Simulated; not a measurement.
# Magnetic order in a calculation of Rb₂MnF₄

Rb₂MnF₄ (space group I4/mmm, No. 139). Collinear spins, PBE+U. Red arrows stand for moments up, blue ones for moments down; the arrows' direction in space is only a way to draw them. Other atoms are drawn small. Thin lines mark a cell that repeats in the calculation.

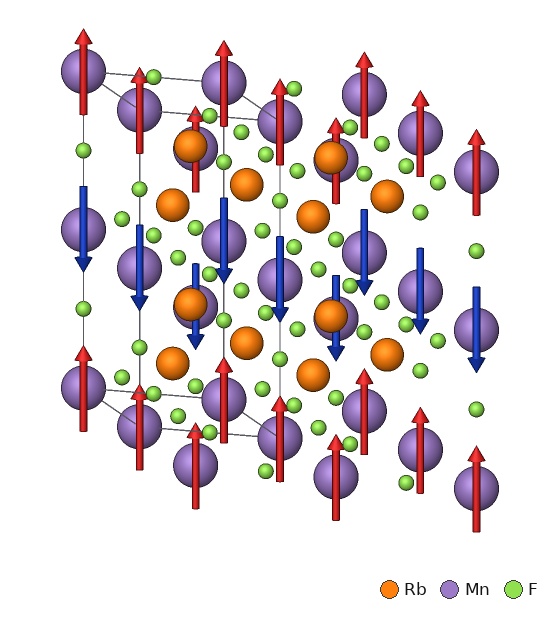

The Mn atoms carry 4.21 μB each, as the program attributes them to the atoms. Counted once each, as many moments point up as down, so the order is antiferromagnetic; the picture shows some atoms more than once. Seen from any one Mn atom, of the 4 Mn at 4.20 Å, 2 are parallel and 2 antiparallel; all four Mn at 5.94 Å are antiparallel. Whether this order is the lowest in energy takes runs of other orders to tell.

Cost of the run (SCF, PBE+U, spin-polarised, Rb2MnF4, 14 atoms, k-mesh 8×4×8, cutoff 420 eV): 48 s of wall time on 4 threads of Arm Neoverse V1, shared host.
